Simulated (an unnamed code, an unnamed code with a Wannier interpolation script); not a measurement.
# Settings in Wannier-interpolated G0W0: SiC (Moissanite)

How do the Wannier model and the GW settings move the interpolated bands of SiC (Moissanite)?

Calculated with the unnamed code; maximally localised Wannier functions, LDA, plane waves, PAW.

### Step 1. The starting structure

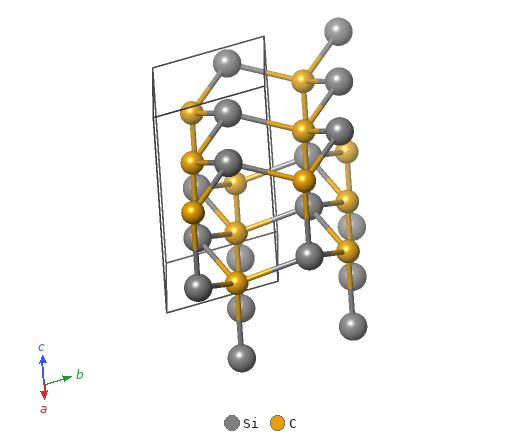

The starting structure, seen slightly off an axis (silicon grey, carbon orange). 3×2×1 cells are drawn. Some periodic images of atoms are drawn too.

The cell and positions come from the Crystallography Open Database and are kept as given unless a step says otherwise. The default PAW set here is soft_1. Its files were made with PBE; for other functionals the partial waves and projectors stay those of PBE.

### Step 2. Wannier model on 9×9×4

Localised functions give a small Hamiltonian that interpolates between mesh points at no cost.

File input.yaml:

```yaml
crystal:
  lattice:
    - [3.076, 0.0, 0.0]
    - [-1.538, 2.66389414, 0.0]
    - [0.0, 0.0, 5.048]
  atoms:
    - { symbol: Si, position: [0.33333333, 0.66666667, 0.0] }
    - { symbol: Si, position: [0.66666667, 0.33333333, 0.5] }
    - { symbol: C, position: [0.33333333, 0.66666667, 0.385] }
    - { symbol: C, position: [0.66666667, 0.33333333, 0.885] }
kpoints:
  mp_grid: { grid: [9, 9, 4] }
hamiltonian:
  xc: lda
  pseudopotentials: { kind: paw, paw: { folder: "./paw" } }
scf:
  occupations: { method: fixed }
  n_extra_bands: 30
output:
  wannier:
    kmesh: [9, 9, 4]
    projections:
      - { species: C, l: s, shell: 2 }
      - { species: C, l: p, shell: 2 }
      - { species: Si, l: p, shell: 3 }
    minimise: true
    write_hr: true
    seedname: w
    conv_tol: 1.0e-07
    max_iter: 4000
    disentanglement:
      window: [0.68, 23.95]
      frozen_window: [0.68, 14.76]
      conv_tol: 1.0e-08
```

On the command line:

```bash
$ dft run input.yaml --threads 3 --pin off --max-ram 92160MiB --backend cuda --events-out ev --progress --plain --runs-dir out --devices 1 --max-vram 13GiB
```

Numbers of over 12 decimals in the logs are rounded to 6 here.

Log:

```text
Warning: <dir> the record states the generating functional pbe (its physics header spells it `PBE`), which answers neither for hamiltonian.xc's functional nor for the lda family's — results may be inconsistent (PPs are generated against a specific XC)
Warning: <dir> the record states the generating functional pbe (its physics header spells it `PBE`), which answers neither for hamiltonian.xc's functional nor for the lda family's — results may be inconsistent (PPs are generated against a specific XC)
scf.n_extra_bands = 30 over 8 filled bands (N_el = 16.0): the run solves 38 bands
GPUs: using 1 of 1 available (devices: 1).
Engine: dft, x86_64-unknown-linux-gnu
Pseudopotentials: kind: paw
Pseudopotential: Si, paw, valence charge 4, recommended cutoff 420 eV (normal), <dir>
Pseudopotential: C, paw, valence charge 4, recommended cutoff 420 eV (normal), <dir>
Functional definition: SPW92
  exchange = slater_x
  correlation = pw_c
device memory: the entry about to start is reckoned to put 1.3 GiB on a device that reports 71.1 GiB free (of which the cap on the GPU budget leaves the run 13.0 GiB)
GPU FFT provider: cuFFT
GPU libraries: cuBLAS 13.8.2, cuFFT 12.4.0, cuSOLVER 12.3.4
Crystal: 4 atoms, lattice volume = 41.364 Å³
Basis set: ecut = 420 eV, 785 PW (Γ)
Bands: 38, of which v1, the nominal top of the filled ones, is band 8 counted from 1 (7 counted from 0)
Symmetry: 12 space group operations
Space group: P63mc (ITA 186), of the structure as read, at distance tolerance 3.5e-5 Å
k-points: 36 of 324 (time reversal used)
Non-local potential: Si, projectors of the file, l = 0: 2, l = 1: 2, l = 2: 1
Non-local potential: C, projectors of the file, l = 0: 2, l = 1: 2, l = 2: 1
PAW form: soft (Blöchl's): semilocal exchange-correlation on the pseudo side does not see the compensation charge
PAW frozen core: Si, regenerated for the run's functional, and the local potential with it (the file was generated under x = pbe(κ = 0.804, μ = 0.219515), c = pbe(β = 0.066725))
PAW frozen core: C, regenerated for the run's functional, and the local potential with it (the file was generated under x = pbe(κ = 0.804, μ = 0.219515), c = pbe(β = 0.066725))
PAW one-centre angular grid: Si, 110 points (default); XC on 64 Gauss nodes
PAW one-centre angular grid: C, 110 points (default); XC on 64 Gauss nodes
Initial density: superposition of atomic densities (chi_scale 0.1, normalization cell, long waves kept (reshape's long-wave potential 0.00 eV rms))
Initial wavefunctions: pseudopotential atomic-orbital guess
GPU buffer pool allocated for 20736 grid points (all kernels)
GPU transforms: local potential and band sums: pruned to the plane-wave sphere, on 24×24×36
Functional: x = slater, c = lda
[...]
SCF iter   5: F=—  HF=-1704.356038 eV  |F-HF|=—  |Δ(HF+E_count)|=   1.36e-4  Δρ=1.74e-4  dr2=3.91e-6  ethr=2.97e-6  ⟨swp⟩=2.4  Hψ=832  notcnv=0  defer=1001
SCF iter   6: F=—  HF=-1704.356026 eV  |F-HF|=—  |Δ(HF+E_count)|=   1.15e-5  Δρ=3.58e-5  dr2=3.17e-7  ethr=6.25e-10  ⟨swp⟩=12.5  Hψ=11351  notcnv=0
SCF iter   7: F=-1704.356026 eV  HF=-1704.356026 eV  |F-HF|=2.61e-9  |Δ(HF+E_count)|=   8.97e-8  Δρ=6.55e-6  dr2=7.77e-9  ethr=6.25e-10  ⟨swp⟩=2.0  Hψ=1800  notcnv=0
SCF 1 converged in 7 iterations: F = -1704.356026 eV  dr2 = 7.77e-9
[...]
device memory: the entry about to start is reckoned to put 1.8 GiB on a device that reports 70.4 GiB free (of which the cap on the GPU budget leaves the run 13.0 GiB)
NSCF: frozen V_eff on 36 k-points
[...]
device memory: the entry about to start is reckoned to put 1.3 GiB on a device that reports 69.1 GiB free (of which the cap on the GPU budget leaves the run 13.0 GiB)
NSCF: frozen V_eff on 40 k-points, pencils in batches of 32, up to order 152
the Wannier pass solved 40 of the 324 points of its mesh, and has the states at the others by symmetry: states obtained by the crystal's operations at points that were solved too leave a residual of 2.29e-13 eV (read by the count's bands and the next), within 6.67e-6 eV
SCF converged after 7 iterations
Free energy (F): -1704.356026 eV
Harris-Foulkes:  -1704.356026 eV  (|F-HF|=2.61e-9)
Internal energy: -1704.356026 eV  (E = F + TS)
E sigma→0 (E₀):  -1704.356026 eV
Fermi energy:    9.543427 eV
--- Per-component energies (eV) ---
  E_band       = 54.134221
  E_kinetic    = 266.799232
  E_local      = -196.417170  (includes V_loc(G=0)·N_el)
  E_nonlocal   = 94.332598
  E_hartree    = 64.129489
  E_xc         = -209.813039
  E_vxc        = -217.485309  (∫ρ·V_xc dr)
  E_paw        = -1155.110674  (= ΣΔE_a)
  E_vpaw       = -21.353966  (= ΣTr[D̂ρ^β])
  E_aug_tail   = 0.000096  (compensation charges beyond the density's cutoff)
  E_ewald      = -568.570884
  E_core_change = 0.294327  (= ΣΔE_core)
  E_smearing   = -0.000000  (= −TS)
  E_closure    = 0.000000  (closes the sum)
  Σ components = -1704.356026   (vs F -1704.356026, Δ=0.00e0)
--- Band table (eV; the first three rows and the last of 36) ---
  k-point 0: bands = [... 4 lower, 7.9899, 9.2700, 9.2700, 9.5434, 14.1211, 15.5586, 15.9468, 15.9468, ... 26 higher]
  k-point 1: bands = [... 4 lower, 8.1540, 8.1540, 9.0557, 9.0557, 14.3959, 16.0696, 16.0696, 16.3034, ... 26 higher]
  k-point 2: bands = [... 4 lower, 8.5797, 8.5797, 8.5797, 8.5797, 15.1862, 15.1862, 16.6182, 16.6182, ... 26 higher]
  k-point 35: bands = [... 4 lower, 3.6563, 3.6563, 7.7894, 7.7894, 14.3048, 14.3048, 15.3992, 15.3992, ... 26 higher]
Wannier search: line search 1 of at most 4000: gauge-dependent spread (as the search counts it) 19.8434114 Å², largest recent change 4.6e0 Å² and fall left 7.8e0 Å² against conv_tol 1.0e-7 Å², 0 stops escaped
WARN: <dir> 936 periodic images of 924 elements of H(R) lie 4.88e-4 to 1.95e-3 Å beyond their element's nearest image, near the 9.77e-4 Å window within which an element is shared among its images; whether they share it moves the interpolated H(k) by 5.6e-3 eV (Frobenius norm, root mean square over the Brillouin zone); at the model's own mesh points H(k) does not change
```

Elapsed: 24 s, on 1 × NVIDIA H100 80GB HBM3 (shared by 6 runs) with 3 threads of AMD EPYC 7R13 (Zen 3), shared host; peak memory 0.95 GiB; 6.8 s of CPU time.

Reading the cycles: dr2 is the Hartree energy of the density residual (eV), the measure of convergence; HF is the Harris–Foulkes estimate of the energy, which meets the free energy F at convergence.

This step gave:

- gauge-invariant spread: 22.18 Å²
- diagonal spread: 0.1749 Å²
- off-diagonal spread: 2.470 Å²
- total spread: 24.82 Å²
- least projectability: 0.001169
- localisation steps: 34
- disentanglement steps: 105
- r.m.s. interpolation error: 0.005435 eV
- r.m.s. error near the gap: 0.004715 eV

Near the gap the model misses directly solved bands by 4.7 meV r.m.s. and by 33 meV at most in the window tested. This tests the starting bands, not the corrections carried with them.

### Step 3. A faulty Wannier input

input.yaml: that of step 2 with these lines changed.

```diff
@@ -31,4 +31,4 @@
     disentanglement:
-      window: [0.68, 23.95]
-      frozen_window: [0.68, 14.76]
+      window: [0.68, 11.76]
+      frozen_window: [0.68, 11.56]
       conv_tol: 1.0e-08
```

Log:

```text
Warning: <dir> the record states the generating functional pbe (its physics header spells it `PBE`), which answers neither for hamiltonian.xc's functional nor for the lda family's — results may be inconsistent (PPs are generated against a specific XC)
Warning: <dir> the record states the generating functional pbe (its physics header spells it `PBE`), which answers neither for hamiltonian.xc's functional nor for the lda family's — results may be inconsistent (PPs are generated against a specific XC)
scf.n_extra_bands = 30 over 8 filled bands (N_el = 16.0): the run solves 38 bands
GPUs: using 1 of 1 available (devices: 1).
[... 7 set-up lines as in the run before ...]
device memory: the entry about to start is reckoned to put 1.3 GiB on a device that reports 60.1 GiB free (of which the cap on the GPU budget leaves the run 13.0 GiB)
GPU FFT provider: cuFFT
GPU libraries: cuBLAS 13.8.2, cuFFT 12.4.0, cuSOLVER 12.3.4
Crystal: 4 atoms, lattice volume = 41.364 Å³
Basis set: ecut = 420 eV, 785 PW (Γ)
Bands: 38, of which v1, the nominal top of the filled ones, is band 8 counted from 1 (7 counted from 0)
[... 2 set-up lines as in the run before ...]
k-points: 36 of 324 (time reversal used)
[... 1 set-up line as in the run before ...]
[...]
NSCF: frozen V_eff on 36 k-points
[...]
device memory: the entry about to start is reckoned to put 1.3 GiB on a device that reports 61.8 GiB free (of which the cap on the GPU budget leaves the run 13.0 GiB)
NSCF: frozen V_eff on 40 k-points, pencils in batches of 32, up to order 152
the Wannier pass solved 40 of the 324 points of its mesh, and has the states at the others by symmetry: states obtained by the crystal's operations at points that were solved too leave a residual of 2.29e-13 eV (read by the count's bands and the next), within 6.67e-6 eV
SCF converged after 7 iterations
Free energy (F): -1704.356026 eV
Harris-Foulkes:  -1704.356026 eV  (|F-HF|=2.61e-9)
Internal energy: -1704.356026 eV  (E = F + TS)
E sigma→0 (E₀):  -1704.356026 eV
Fermi energy:    9.543427 eV
--- Per-component energies (eV) ---
  E_band       = 54.134221
  E_kinetic    = 266.799232
  E_local      = -196.417170  (includes V_loc(G=0)·N_el)
  E_nonlocal   = 94.332598
  E_hartree    = 64.129489
  E_xc         = -209.813039
  E_vxc        = -217.485309  (∫ρ·V_xc dr)
  E_paw        = -1155.110674  (= ΣΔE_a)
  E_vpaw       = -21.353966  (= ΣTr[D̂ρ^β])
  E_aug_tail   = 0.000096  (compensation charges beyond the density's cutoff)
  E_ewald      = -568.570884
  E_core_change = 0.294327  (= ΣΔE_core)
  E_smearing   = -0.000000  (= −TS)
  E_closure    = 0.000000  (closes the sum)
  Σ components = -1704.356026   (vs F -1704.356026, Δ=0.00e0)
--- Band table (eV; the first three rows and the last of 36) ---
  k-point 0: bands = [... 4 lower, 7.9899, 9.2700, 9.2700, 9.5434, 14.1211, 15.5586, 15.9468, 15.9468, ... 26 higher]
  k-point 1: bands = [... 4 lower, 8.1540, 8.1540, 9.0557, 9.0557, 14.3959, 16.0696, 16.0696, 16.3034, ... 26 higher]
  k-point 2: bands = [... 4 lower, 8.5797, 8.5797, 8.5797, 8.5797, 15.1862, 15.1862, 16.6182, 16.6182, ... 26 higher]
  k-point 35: bands = [... 4 lower, 3.6563, 3.6563, 7.7894, 7.7894, 14.3048, 14.3048, 15.3992, 15.3992, ... 26 higher]
```

It took 16 s on 1 × NVIDIA H100 80GB HBM3 (shared by 6 runs) with 3 threads; peak memory 0.87 GiB.

The self-consistent loop converged; the step after it was not made. The program's words: output.wannier: at mesh point 0 (counted from 0) output.wannier.disentanglement.window holds 6 states for 14 functions, beside 0 of inner shells that are left out. Raise the window's top, and output.wannier.disentanglement.top_band where it is typed. No Wannier file is written

The fault put into this input: an outer window with too few states.

### Step 4. G0W0: 9×9×4 mesh, 190 empty bands, screening to 160 eV

Now the one-shot GW correction: screening in the RPA, then the self-energy of the levels asked for.

This step: G0W0 on LDA, plane waves, PAW.

input.yaml, the sections that differ from step 3:

```yaml
scf:
  occupations: { method: fixed }
gw:
  n_empty_bands: 190
  ecut_chi: 160.0
  qp_bands: [v6, c4]
  screening: { model: contour_deformation }
# crystal, kpoints, hamiltonian: as in step 3
# output: removed
```

Log:

```text
[...]
GPUs: using 1 of 1 available (devices: 1).
[...]
GPU FFT provider: cuFFT
GPU libraries: cuBLAS 13.8.2, cuFFT 12.4.0, cuSOLVER 12.3.4
Crystal: 4 atoms, lattice volume = 41.364 Å³
Basis set: ecut = 420 eV, 785 PW (Γ)
Bands: 12, of which v1, the nominal top of the filled ones, is band 8 counted from 1 (7 counted from 0)
[... 1 set-up line as in the run before ...]
[...]
0    10     15.5586    -9.3155    -5.2903   -15.2017  0.7852    16.1581    16.1545  root
[...]
35     9     14.3048    -7.9805    -4.8202   -13.4427  0.8068    14.9500    14.9468  root
    35    10     14.3048    -7.9805    -4.8202   -13.4427  0.8068    14.9500    14.9468  root
    35    11     15.3992    -6.5114    -5.1952   -12.3480  0.7940    16.0451    16.0406  root
    35    12     15.3992    -6.5114    -5.1952   -12.3480  0.7940    16.0451    16.0406  root
[key lines of the parts left out:]
SCF converged after 7 iterations
Free energy (F): -1704.356026 eV
Fermi energy:    9.543415 eV
```

It took 52 s on 1 × NVIDIA H100 80GB HBM3 (shared by 6 runs) with 3 threads; peak memory 1.3 GiB; 62 s of CPU time.

The G0W0 gap on the mesh is 3.129 eV.

### Step 5. G0W0: 3×3×2 mesh, 190 empty bands, screening to 160 eV

input.yaml: that of step 4 with these lines changed.

```diff
@@ -11,3 +11,3 @@
 kpoints:
-  mp_grid: { grid: [9, 9, 4] }
+  mp_grid: { grid: [3, 3, 2] }
 hamiltonian:
```

Log:

```text
[...]
GPUs: using 1 of 1 available (devices: 1).
[...]
GPU FFT provider: cuFFT
GPU libraries: cuBLAS 13.8.2, cuFFT 12.4.0, cuSOLVER 12.3.4
Crystal: 4 atoms, lattice volume = 41.364 Å³
Basis set: ecut = 420 eV, 785 PW (Γ)
Bands: 12, of which v1, the nominal top of the filled ones, is band 8 counted from 1 (7 counted from 0)
[... 1 set-up line as in the run before ...]
[...]
k-points: 6 of 18
[...]
0    10     15.6115    -9.1092    -5.5296   -15.1743  0.7831    16.1501    16.1470  root
[...]
5     9     14.3275    -7.8456    -5.0265   -13.4371  0.8048    14.8951    14.8925  root
     5    10     14.3275    -7.8456    -5.0265   -13.4371  0.8048    14.8951    14.8925  root
     5    11     15.4289    -6.4931    -5.2807   -12.3329  0.7965    15.9933    15.9881  root
     5    12     15.4289    -6.4931    -5.2807   -12.3329  0.7965    15.9933    15.9881  root
[key lines of the parts left out:]
SCF converged after 7 iterations
Free energy (F): -1703.860653 eV
Fermi energy:    9.618925 eV
```

Elapsed: 18 s, on 1 × NVIDIA H100 80GB HBM3 (shared by 6 runs) with 3 threads; peak memory 1 GiB; 5.7 s of CPU time.

The G0W0 gap on the mesh is 2.919 eV.

### Step 6. G0W0: 9×9×4 mesh, 88 empty bands, screening to 96 eV, plasmon pole

input.yaml, the sections that differ from step 5:

```yaml
kpoints:
  mp_grid: { grid: [9, 9, 4] }
gw:
  n_empty_bands: 88
  ecut_chi: 96
  qp_bands: [v6, c4]
  screening: { model: godby_needs }
# crystal, hamiltonian, scf: as in step 5
```

Log:

```text
[...]
GPUs: using 1 of 1 available (devices: 1).
[...]
GPU FFT provider: cuFFT
GPU libraries: cuBLAS 13.8.2, cuFFT 12.4.0, cuSOLVER 12.3.4
Crystal: 4 atoms, lattice volume = 41.364 Å³
Basis set: ecut = 420 eV, 785 PW (Γ)
Bands: 12, of which v1, the nominal top of the filled ones, is band 8 counted from 1 (7 counted from 0)
[... 1 set-up line as in the run before ...]
[...]
0    10     15.5586    -9.3155    -5.0205   -15.2017  0.7975    16.4290    16.4242  root
[...]
35     9     14.3048    -7.9805    -4.6218   -13.4427  0.8135    15.1491    15.1452  root
    35    10     14.3048    -7.9805    -4.6218   -13.4427  0.8135    15.1491    15.1452  root
    35    11     15.3992    -6.5114    -4.9666   -12.3480  0.8062    16.2740    16.2691  root
    35    12     15.3992    -6.5114    -4.9666   -12.3480  0.8062    16.2740    16.2691  root
[key lines of the parts left out:]
SCF converged after 7 iterations
Free energy (F): -1704.356026 eV
Fermi energy:    9.543415 eV
```

Run time: 71 s. Hardware: 1 × NVIDIA H100 80GB HBM3 (shared by 6 runs) with 3 threads; peak memory 1.4 GiB.

The G0W0 gap on the mesh is 2.897 eV.

### Step 7. Interpolated results

Times are wall times on 1 × NVIDIA H100 80GB HBM3 (shared by 6 runs) with 3 threads of AMD EPYC 7R13 (Zen 3), shared host, good to a factor of about two.

```csv
GW mesh,empty bands,cutoff (eV),frequency,gap on mesh (eV),gap over zone (eV),direct gap (eV),valence width (eV),GW time
9×9×4,190,160,contour deformation,3.129,3.129,5.097,8.991,52 s
3×3×2,190,160,contour deformation,2.919,2.991,5.056,9.048,18 s
9×9×4,88,96,plasmon pole,2.897,2.897,4.926,9.287,71 s
```

### Step 8. Outcome

| Quantity | Value |
| --- | --- |
| 9×9×4 mesh, 190 empty bands, screening to 160 eV | 3.13 eV |
| 3×3×2 mesh, 190 empty bands, screening to 160 eV | 2.99 eV |
| 9×9×4 mesh, 88 empty bands, screening to 96 eV, plasmon pole | 2.90 eV |

In words: The largest change, −0.23 eV in the gap over the zone, comes with 9×9×4 mesh, 88 empty bands, screening to 96 eV, plasmon pole. The first run is a reference, not a converged one, and where a row moves several settings no single cause can be named. Rows on another GW mesh add that mesh's corrections to the bands of the one model. With 3×3×2 mesh, 190 empty bands, screening to 160 eV the gap over the zone moves by −0.14 eV and that on the mesh by −0.21 eV. With 9×9×4 mesh, 88 empty bands, screening to 96 eV, plasmon pole the gap over the zone moves by −0.23 eV and that on the mesh by −0.23 eV. Gaps over the zone and on the mesh differ where an edge lies off the mesh, or where a GW run starts from another density: the starting gap over the zone is 2.213 eV, on the GW meshes it is 2.213 eV and 2.141 eV.

[Paths, hosts, dates, memory and timing lines, banners, echoed tables and standing remarks are left out of the program output.]

[Logs are printed without paths, hosts, clocks, repeated set-up lines and the standing remarks that a program may print on its own settings, such as how far it seeks lower states.]

[Runs of the session that timed out or met a known fault of the program may be left out.]

[Hosts, paths, dates, database ids (printed as entryN), source tags and the programs' standing remarks are cut or masked in the printed files.]
